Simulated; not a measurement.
# As vacancy in AlAs: how the atoms around it move

An As vacancy in AlAs, a crystal with space group F4̄3m: charge state +2, in a supercell of 53 atoms whose total spin moment was set to 1 μB. The atoms were relaxed with r²SCAN.

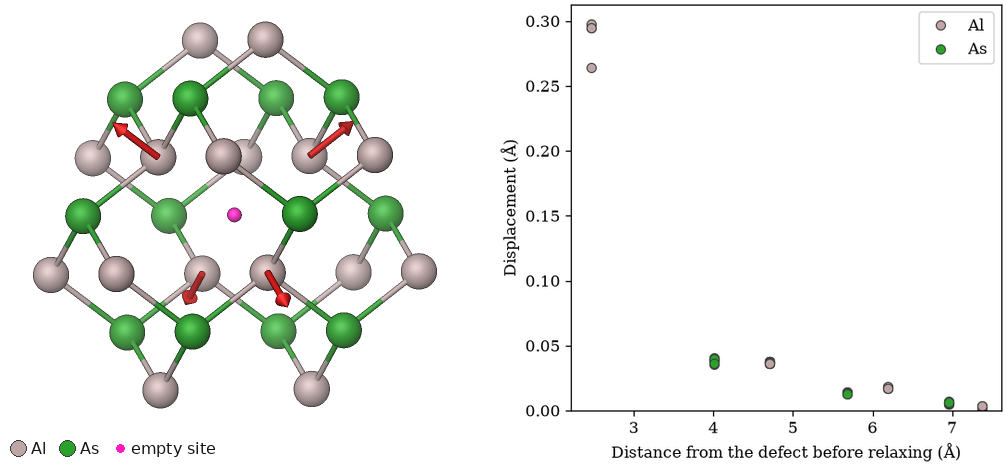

Left: the surroundings of the defect before relaxing, with arrows 5 times as long as the displacements. Right: how far each atom moves.

The nearest neighbours of the empty site are four Al. Their distance from it grows from 2.46 to 2.75 Å on average. The largest displacement is 0.30 Å; beyond 6.0 Å, half the shortest distance between a defect and its periodic image, no atom moves by more than 0.02 Å.

Cost of the run (relaxation of atoms, r2SCAN, spin-polarised, Al27As26, 53 atoms, charge +2, k-mesh 2×2×2, cutoff 500 eV): 20 min of wall time on 4 threads of Arm Neoverse V2, shared host.
